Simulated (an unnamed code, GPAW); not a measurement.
## EPR parameters of self-trapped hole on a F-F pair in KCaF3

Aim: where the unpaired spin of self-trapped hole on a F-F pair in KCaF3 sits and how it couples to the nuclei round it.

Calculated with the unnamed code; DFT, PBE+U, plane-wave PAW, PAW set soft_1, collinear spin, scalar-relativistic.

## Step 1: The starting structure

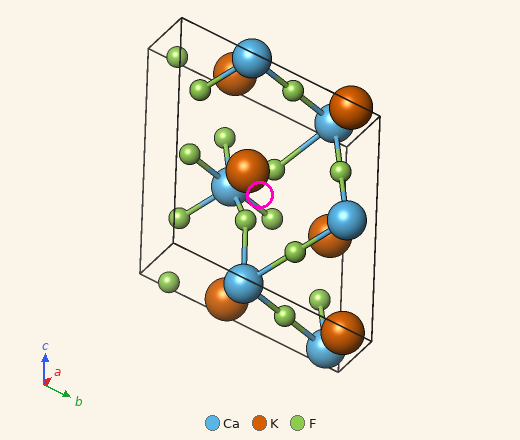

The cell as given, slightly off an axis (calcium blue, potassium orange, fluorine green). A ring marks the centre wherever it is empty. Some periodic images of atoms are drawn too.

The cell holds 20 atoms: 4 Ca, 4 K and 12 F. Cell: a = 7.763 Å, b = 7.763 Å, c = 7.763 Å, α = 109.5°, β = 70.5°, γ = 70.5°. It derives from KCaF3. Nearest the centre at fractional (0.625, 0.625, 1.000): F10 at 1.00 Å, F19 at 1.00 Å, Ca1 at 1.58 Å, K8 at 2.74 Å, F13 at 2.74 Å, F16 at 2.74 Å, K5 at 2.74 Å, F12 at 3.54 Å. The cell carries charge +1.

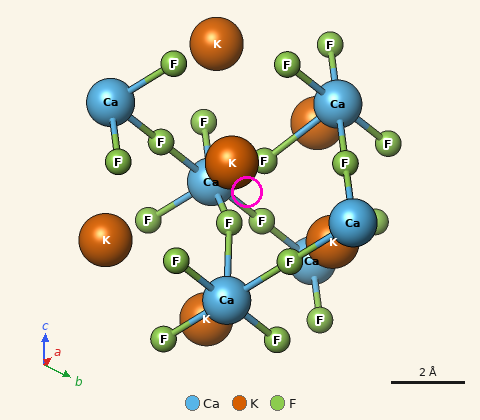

The atoms within 5 Å of the centre. A ring marks the centre wherever it is empty.

## Step 2: Relaxation

The centre doesn't fit the host's site exactly, and g and the couplings hang on its bond lengths, so the atoms are relaxed first in the fixed host cell.

Input file input.yaml:

```yaml
crystal:
  lattice:
    - [-4.481726, -4.481726, -4.481726]
    - [-4.481726, -4.481726, 4.481726]
    - [-4.481726, 4.481726, -4.481726]
  atoms:
    - { symbol: Ca, position: [0.5, 0.5, 0.0] }
    - { symbol: Ca, position: [0.5, 0.0, 0.5] }
    - { symbol: Ca, position: [0.0, 0.5, 0.5] }
    - { symbol: Ca, position: [0.0, 0.0, 0.0] }
    - { symbol: K, position: [0.0, 0.5, 0.0] }
    - { symbol: K, position: [0.0, 0.0, 0.5] }
    - { symbol: K, position: [0.5, 0.5, 0.5] }
    - { symbol: K, position: [0.5, 0.0, 0.0] }
    - { symbol: F, position: [0.5, 0.25, 0.75] }
    - { symbol: F, position: [0.54611223, 0.70388777, 0.15777555], spin: 0.5 }
    - { symbol: F, position: [0.0, 0.25, 0.25] }
    - { symbol: F, position: [0.0, 0.75, 0.75] }
    - { symbol: F, position: [0.25, 0.75, 0.0] }
    - { symbol: F, position: [0.25, 0.25, 0.5] }
    - { symbol: F, position: [0.75, 0.75, 0.5] }
    - { symbol: F, position: [0.75, 0.25, 0.0] }
    - { symbol: F, position: [0.25, 0.5, 0.25] }
    - { symbol: F, position: [0.25, 0.0, 0.75] }
    - { symbol: F, position: [0.70388777, 0.54611223, 0.84222445], spin: 0.5 }
    - { symbol: F, position: [0.75, 0.0, 0.25] }
magnetization:
  spin_polarized: true
  initial_magnetization: 1
  spin_locking: { lock_magnetization: hard }
total_charge: 1
kpoints:
  mp_grid: { grid: [2, 2, 2] }
scf:
  lower_state_search: "off"
  occupations: { method: fermi_dirac, width: 0.01 }
hamiltonian:
  xc: pbe
  hubbard: { sites: [{ species: F, l: p, u_eff: 7 }], projectors: ortho-atomic }
  pseudopotentials: { kind: paw, paw: { folder: soft_1 } }
output:
  forces: true
relax:
  f_tol: 0.03
  max_steps: 40
```

Started as:

```bash
dft run input.yaml --threads 4 --pin off --max-ram 9216MiB --backend cpu --events-out ev --progress --plain --runs-dir out
```

Numbers of over 12 decimals in the logs are rounded to 6 here.

Output:

```text
Engine: dft, aarch64-unknown-linux-gnu
Pseudopotentials: kind: paw
Pseudopotential: Ca, paw, valence charge 10, recommended cutoff 420 eV (normal), soft_1/Ca.paw
Pseudopotential: K, paw, valence charge 9, recommended cutoff 420 eV (normal), soft_1/K.paw
Pseudopotential: F, paw, valence charge 7, recommended cutoff 420 eV (normal), soft_1/F.paw
Functional definition: PBE
  parameter kappa = 0.804
  parameter beta = 0.066725
  exchange = pbe_x(kappa = kappa, mu = beta*pi^2/3)
  correlation = pbe_c(beta = beta)
Crystal: 20 atoms, lattice volume = 360.077 Å³
Basis set: ecut = 420 eV, 7011 PW (Γ), exchange–correlation on 108×108×108 points (8 copies of the dense FFT grid, shifted against one another)
Bands: 100, of which v1, the nominal top of the filled ones, is band 80 counted from 1 (79 counted from 0)
Symmetry: 4 space group operations
Space group: Fmm2 (ITA 42), of the structure as read, at distance tolerance 7.1e-5 Å
Magnetic group: BNS 42.219 (UNI 317), of the structure as read, at distance tolerance 7.1e-5 Å
k-points: 5 of 8
Non-local potential: Ca, projectors of the file, l = 0: 3, l = 1: 2, l = 2: 2
Non-local potential: K, projectors of the file, l = 0: 3, l = 1: 2, l = 2: 2
Non-local potential: F, projectors of the file, l = 0: 2, l = 1: 2, l = 2: 1
PAW form: soft (Blöchl's): semilocal exchange-correlation on the pseudo side does not see the compensation charge
PAW one-centre angular grid: Ca, 110 points (default); XC on 64 Gauss nodes
PAW one-centre angular grid: K, 110 points (default); XC on 64 Gauss nodes
[...]
atom   5  K     -0.01607380    -0.01607380    -0.02582170
  atom   6  K     -0.00134770    -0.00134770    -0.00000000
  atom   7  K     -0.00134770    -0.00134770    -0.00000000
  atom   8  K     -0.01607380    -0.01607380     0.02582170
[...]
atom  17  F     -0.00336775     0.00954800     0.00000000
  atom  18  F     -0.00821386     0.00652201     0.00000000
  atom  19  F     -0.00438342     0.01092032     0.00000000
  atom  20  F      0.00859727     0.00647802     0.00000000
  max |Σ_I F_I| component: 2.59e-5 eV/Å
Occupation matrices written to <dir>
--- Relaxed structure (13 steps of the walk, 13 accepted, 0 SCFs on fresh bases) ---
  F+E_penalty+E_count = -23147.84207247 eV   max|allowed force component| = 2.582e-2 eV/Å
  atoms:
    - { symbol: Ca, position: [0.485168, 0.485168, 0.0] }
    - { symbol: Ca, position: [0.500030, 0.000434766, 0.500405] }
    - { symbol: Ca, position: [0.000434766, 0.500030, 0.499595] }
    - { symbol: Ca, position: [0.00447062, 0.00447062, 0.0] }
    - { symbol: K, position: [0.00423922, 0.544092, 0.0] }
    - { symbol: K, position: [-0.018440, -0.018440, 0.5] }
    - { symbol: K, position: [0.481560, 0.481560, 0.5] }
    - { symbol: K, position: [0.544092, 0.00423922, 0.0] }
    - { symbol: F, position: [0.513117, 0.245547, 0.732430] }
    - { symbol: F, position: [0.568856, 0.729289, 0.160433] }
    - { symbol: F, position: [-0.036755, 0.255091, 0.291846] }
    - { symbol: F, position: [-0.00805752, 0.750023, 0.758081] }
    - { symbol: F, position: [0.242334, 0.736333, 0.0] }
    - { symbol: F, position: [0.251334, 0.251334, 0.5] }
    - { symbol: F, position: [0.751334, 0.751334, 0.500000] }
    - { symbol: F, position: [0.736333, 0.242334, 0.0] }
    - { symbol: F, position: [0.245547, 0.513117, 0.267570] }
    - { symbol: F, position: [0.255091, -0.036755, 0.708154] }
    - { symbol: F, position: [0.729289, 0.568856, 0.839567] }
    - { symbol: F, position: [0.750023, -0.00805752, 0.241919] }
[key lines of the parts left out:]
SCF converged after 4 iterations
Magnetization: 1.0000 μB (80.0000 up, 79.0000 down)
Free energy (F): -23147.842072 eV
Fermi energy:    -0.253138 (↑ 2.962274, ↓ -0.256023) eV
```

Elapsed: 80 s, on 4 threads of Arm Neoverse V1, shared host; peak memory 1.2 GiB; 5.1 min of CPU time.

The steps of the relaxation:

```csv
step,energy less that of the first step (eV),largest force component (eV/Å)
1,0.0000,7.4980
2,-1.6229,2.4870
3,-1.9793,1.2309
4,-2.1689,0.2484
5,-2.2008,0.1009
6,-2.2088,0.0823
7,-2.2186,0.0987
8,-2.2251,0.0525
9,-2.2253,0.0582
10,-2.2290,0.0453
11,-2.2311,0.0499
12,-2.2313,0.0256
13,-2.2313,0.0258
```

The run keeps the 4 symmetry operations that it works with, so distortions that break them were not tested.

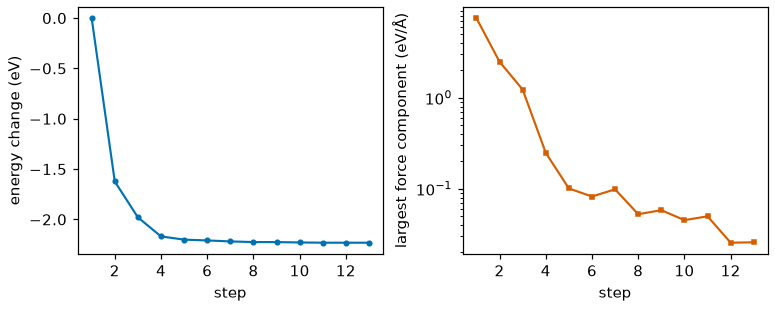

Energy and largest force along the relaxation.

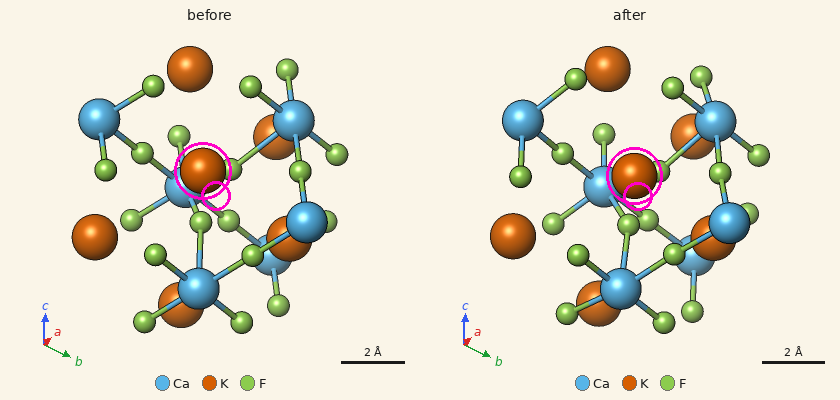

Before and after: the atoms that start within 5 Å of the centre. K5, which moves most, is ringed if it is among them. A ring with no atom in it marks the empty centre.

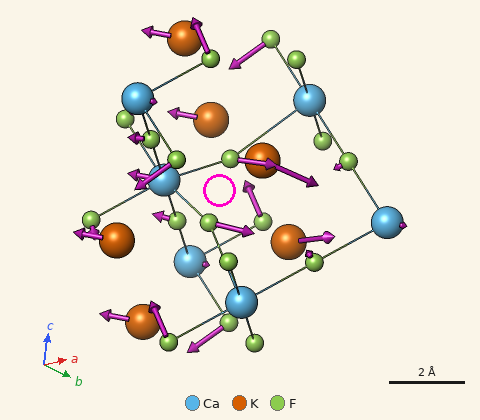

Displacements in the relaxation near the centre, exaggerated; the longest in the cell stands for 0.35 Å. A ring marks the centre wherever it is empty.

The atoms that moved most (Å):

```
atom      dx      dy      dz  length
  K8  -0.217  -0.217  -0.179   0.355
  K5  -0.217  -0.217   0.179   0.355
 F18   0.329  -0.046   0.000   0.333
 F11  -0.046   0.329   0.000   0.333
 F10  -0.228  -0.204   0.000   0.306
 F19  -0.204  -0.228   0.000   0.306
  K7   0.165   0.165   0.000   0.234
  K6   0.165   0.165   0.000   0.234
```

The relaxation ends 112 meV an atom lower, with a largest force component of 0.026 eV/Å.

## Step 3: The final single point

One collinear run gives the spin density. U = 7 eV on F (orthogonalised atomic projectors) is meant to offset the tendency of semilocal functionals to spread the spin.

Input file input.yaml:

```yaml
crystal:
  lattice:
    - [-4.481726, -4.481726, -4.481726]
    - [-4.481726, -4.481726, 4.481726]
    - [-4.481726, 4.481726, -4.481726]
  atoms:
    - { symbol: Ca, position: [0.4851682731, 0.4851682731, 0.0] }
    - { symbol: Ca, position: [0.5000295903, 0.0004347657, 0.5004051754] }
    - { symbol: Ca, position: [0.0004347657, 0.5000295903, 0.4995948246] }
    - { symbol: Ca, position: [0.004470624, 0.004470624, 0.0] }
    - { symbol: K, position: [0.0042392202, 0.5440917772, 0.0] }
    - { symbol: K, position: [-0.0184402314, -0.0184402314, 0.5] }
    - { symbol: K, position: [0.4815597686, 0.4815597686, 0.5] }
    - { symbol: K, position: [0.5440917772, 0.0042392202, 0.0] }
    - { symbol: F, position: [0.5131167895, 0.2455465627, 0.7324297732] }
    - { symbol: F, position: [0.5688558685, 0.7292892791, 0.1604334105], spin: 0.47 }
    - { symbol: F, position: [-0.0367548867, 0.2550908634, 0.2918457501] }
    - { symbol: F, position: [-0.00805752, 0.7500234113, 0.7580809312] }
    - { symbol: F, position: [0.2423344354, 0.7363325304, 0.0] }
    - { symbol: F, position: [0.2513344394, 0.2513344394, 0.5] }
    - { symbol: F, position: [0.7513344394, 0.7513344394, 0.5] }
    - { symbol: F, position: [0.7363325304, 0.2423344354, 0.0] }
    - { symbol: F, position: [0.2455465627, 0.5131167895, 0.2675702268] }
    - { symbol: F, position: [0.2550908634, -0.0367548867, 0.7081542499] }
    - { symbol: F, position: [0.7292892791, 0.5688558685, 0.8395665895], spin: 0.47 }
    - { symbol: F, position: [0.7500234113, -0.00805752, 0.2419190688] }
magnetization:
  spin_polarized: true
  initial_magnetization: 1
  spin_locking: { lock_magnetization: hard }
total_charge: 1
kpoints:
  mp_grid: { grid: [2, 2, 2] }
scf:
  lower_state_search: "off"
  occupations: { method: fermi_dirac, width: 0.01 }
hamiltonian:
  xc: pbe
  hubbard: { sites: [{ species: F, l: p, u_eff: 7 }], projectors: ortho-atomic }
  pseudopotentials: { kind: paw, paw: { folder: soft_1 } }
output:
  forces: true
# [... lines on directions and stored grids left out ...]
```

Output:

```text
[...]
Crystal: 20 atoms, lattice volume = 360.077 Å³
Basis set: ecut = 420 eV, 7011 PW (Γ), exchange–correlation on 108×108×108 points (8 copies of the dense FFT grid, shifted against one another)
Bands: 100, of which v1, the nominal top of the filled ones, is band 80 counted from 1 (79 counted from 0)
Symmetry: 4 space group operations
[...]
k-points: 5 of 8
[...]
Starting moments: Σ|m| = 1 μB on 20 of 20 sites
[...]
SCF iter   1: F=—  HF=-23162.925476 eV  |F-HF|=—  |Δ(HF+E_count)|=         —  Δρ=6.68e-2 (↑6.04e-2 ↓6.68e-2)  dr2=5.94e1  dr2_m=3.97e-1  M=1.000 μB ∫|m|=1.220 μB  β_m=0.30  ethr=3.10e-3  ⟨swp⟩=11.4  Hψ=5328  notcnv=0  defer=10
[...]
SCF iter  13: F=-23147.842072 eV  HF=-23147.842072 eV  |F-HF|=1.59e-9  |Δ(HF+E_count)|=   2.10e-8  Δρ=2.05e-6 (↑2.05e-6 ↓1.88e-6)  dr2=3.46e-8  dr2_m=2.80e-10  M=1.000 μB ∫|m|=1.071 μB  ethr=6.29e-11  ⟨swp⟩=19.1  Hψ=8130  notcnv=0
SCF 1 converged in 13 iterations: F = -23147.842072 eV  dr2 = 3.46e-8
[...]
SCF converged after 13 iterations
Stability checked in part: among states of this total moment the steps that led to this state did not find it unstable. No probe was made; neither looks for a lower state of another moment (fixed_total_moment; see scf.lower_state_search)
Magnetization: 1.0000 μB (80.0000 up, 79.0000 down)
Absolute magnetization: 1.0730 μB (∫|ρ↑−ρ↓|, with the PAW one-centre terms)
[...]
Per-site moments (μB) at R_I (Å): [(-0.0018396, 0.891989), (0.00147281, 0.907573), (0.00147281, 0.907573), (4.674451554375325e-6, 0.938794), (-0.000646595, 1.128291), (3.957388485484239e-6, 1.203836), (3.957388485353213e-6, 1.203836), (-0.000646595, 1.128291), (0.00090565, 0.891989), (0.472664, 0.838898), (0.000762362, 0.916022), (-0.000150772, 0.924866), (-0.000105803, 0.913520), (0.000563975, 0.924375), (0.000563975, 0.924375), (-0.000105803, 0.913520), (0.00090565, 0.891989), (0.000762362, 0.916022), (0.472664, 0.838898), (-0.000150772, 0.924866)]
Free energy (F): -23147.842072 eV
[...]
Internal energy: -23147.842072 eV  (E = F + TS)
E sigma→0 (E₀):  -23147.842072 eV
Fermi energy:    -0.253097 (↑ 2.962291, ↓ -0.255982) eV
[...]
--- Forces (eV/Å), atoms counted from 1 ---
  atom   1  Ca     0.01923488     0.01923488     0.00000000
  atom   2  Ca    -0.00965677     0.01641322     0.00000000
  atom   3  Ca     0.01641322    -0.00965677     0.00000000
  atom   4  Ca    -0.00426867    -0.00426867     0.00000000
  atom   5  K     -0.01607655    -0.01607655    -0.02581570
  atom   6  K     -0.00134413    -0.00134413     0.00000000
  atom   7  K     -0.00134413    -0.00134413     0.00000000
  atom   8  K     -0.01607655    -0.01607655     0.02581570
  atom   9  F      0.00954427    -0.00335897     0.00000000
  atom  10  F      0.01091182    -0.00439316     0.00000000
  atom  11  F      0.00652447    -0.00822560    -0.00000000
  atom  12  F      0.00647826     0.00859817    -0.00000000
  atom  13  F     -0.00411164    -0.00411164    -0.00068480
  atom  14  F     -0.00236698    -0.00236698    -0.00000000
  atom  15  F     -0.00236698    -0.00236698    -0.00000000
  atom  16  F     -0.00411164    -0.00411164     0.00068480
  atom  17  F     -0.00335897     0.00954427     0.00000000
  atom  18  F     -0.00822560     0.00652447    -0.00000000
  atom  19  F     -0.00439316     0.01091182     0.00000000
  atom  20  F      0.00859817     0.00647826     0.00000000
  max |Σ_I F_I| component: 3.32e-6 eV/Å
--- Band table (eV; the first three rows and the last of 10) ---
[...]
Occupation matrices written to <dir>
```

Run time: 12 s. Hardware: 4 threads; peak memory 1.2 GiB.

The cell carries 1.00 μB, as the input holds it. Largest moments in the spheres: F (atom 19) +0.47, F (atom 10) +0.47, Ca (atom 1) -0.00, Ca (atom 3) +0.00, Ca (atom 2) +0.00 μB.

(Part 1 of 2 ends here.)

[Logs are printed without paths, hosts, clocks, repeated set-up lines and the standing remarks that a program may print on its own settings, such as how far it seeks lower states.]

[Hosts, paths, dates, database ids (printed as entryN), source tags and the programs' standing remarks are cut or masked in the printed files.]
